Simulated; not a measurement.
# How the atoms sit in NbAgO₃

NbAgO₃ in the orthorhombic space group Amm2, a = 3.910 Å, b = 5.634 Å and c = 5.640 Å. This is the relaxed structure, by PBEsol.

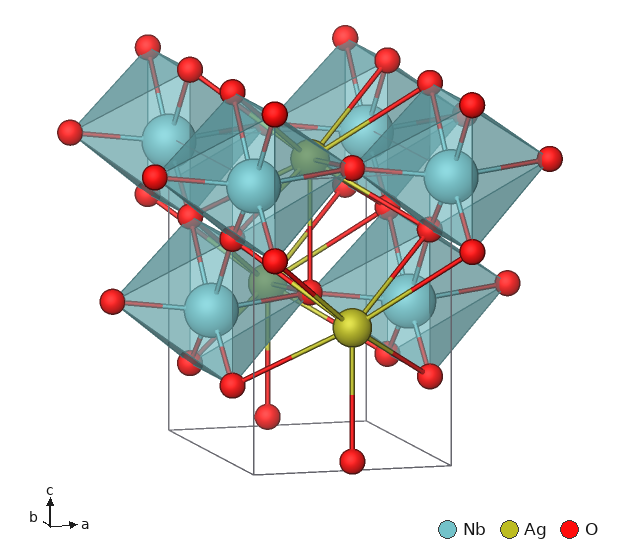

The Nb atoms sit inside the shaded polyhedra. Thin lines mark the conventional cell. Atoms beyond the cell are drawn where they complete the neighbours of those inside.

Each Nb has six O neighbours, four at 1.88–1.97 Å and two at 2.12 Å, at the corners of a distorted octahedron. Each Ag has 11 O neighbours, 2.57–2.89 Å away. The NbO₆ octahedra share corners with one another. The bonds link all atoms into one three-dimensional net.

The conventional cell holds 2 formula units in 124.2 Å³, which makes a density of 6.65 g/cm³. The run says nothing on whether this crystal structure is the stable one.

Cost of the run (cell relaxation, PBEsol, NbAgO3, 5 atoms, k-mesh 8×8×8, cutoff 420 eV): 70 s of wall time on 4 threads of Arm Neoverse V2, shared host.
